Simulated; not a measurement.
# Nb on the P site in NbPO₅: how the atoms around it move

Nb on the P site in NbPO₅, a crystal with space group P4/n: charge state +1, in a supercell of 56 atoms whose total spin moment was set to 1 μB. The atoms were relaxed with PBEsol.

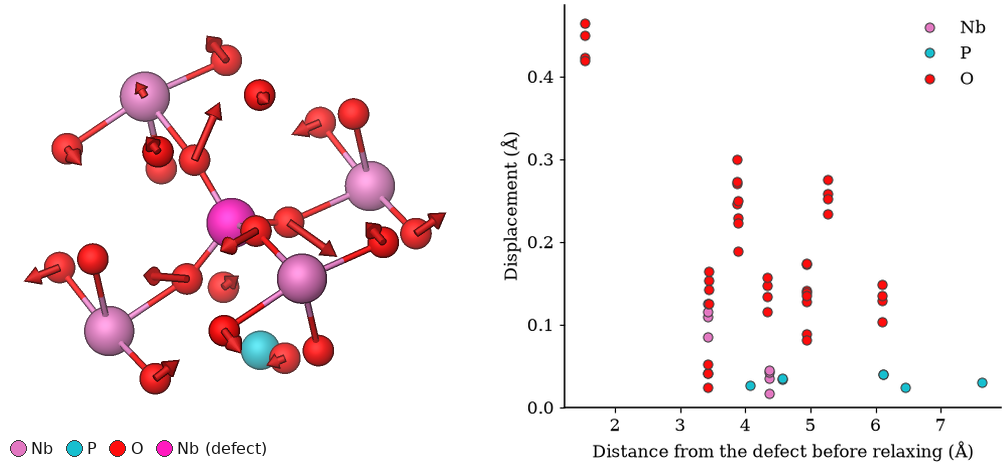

Left: the surroundings of the defect before relaxing, with arrows 3 times as long as the displacements. Right: how far each other atom moves.

The nearest neighbours of the Nb atom are four O. Their distance from it grows from 1.54 to 1.82 Å on average. Most of their motion is sideways. The largest displacement of another atom is 0.46 Å; beyond 4.1 Å, half the shortest distance between a defect and its periodic image, no atom moves by more than 0.28 Å.

Measured cost: 4.1 min on 4 threads of Arm Neoverse V1, shared host (relaxation of atoms, PBEsol, spin-polarised, Nb9P7O40, 56 atoms, charge +1, k-mesh 1×1×1, cutoff 420 eV).
